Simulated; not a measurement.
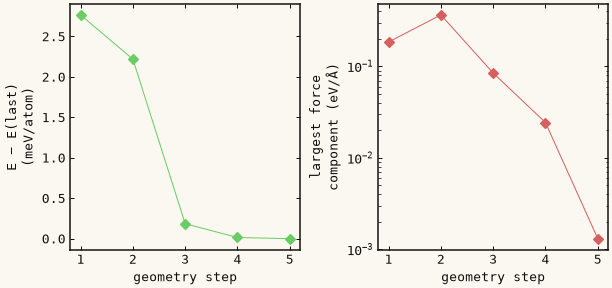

History of a geometry optimisation. The volume is held, while cell shape and atoms may move. A closing SCF on a freshly chosen basis isn't drawn.

```
crystal:
  lattice:
    - [-2.4213561272, 2.4213561272, 5.7215004711]
    - [2.4213561272, -2.4213561272, 5.7215004711]
    - [2.4213561272, 2.4213561272, -5.7215004711]
  atoms:
    - { symbol: Hg, position: [0.1154619002, 0.1154619002, 0.0] }
    - { symbol: Hg, position: [0.8845380998, 0.8845380998, 0.0] }
    - { symbol: Br, position: [0.3438812156, 0.3438812156, 0.0] }
    - { symbol: Br, position: [0.6561187844, 0.6561187844, 0.0] }
basis:
  ecutwfc: 420
  ecutrho_ratio: 8
kpoints:
  mp_grid: { grid: [8, 8, 8] }
hamiltonian:
  xc: pbe
  dispersion: d3bj
scf:
  occupations: { method: gaussian, width: 0.02 }
output:
  forces: true
  eigenvalues: true
  stress: true
relax:
  adjacent_minimum: "off"
  f_tol: 0.01
  max_steps: 30
  cell: { stress_tol: 0.1, fix: [volume] }
```

Run as:
```bash
dft run input.yaml --threads 1 --pin off --max-ram 2560MiB --backend cpu --events-out ev --progress --plain --runs-dir out
```

> How did the optimisation end?

The optimisation met its thresholds at geometry 5, counting the start as the first. The energy fell by about 2.8 meV/atom from the first step to the last. The largest force component goes from about 0.18 eV/Å at the start to 1.3 × 10⁻³ eV/Å at the end, with a peak of 0.36 eV/Å at step 2.

Timing: the run behind this (4 atoms in its input) took 61 s on one thread of Arm Neoverse V2. The host was shared, and the program was a development build.
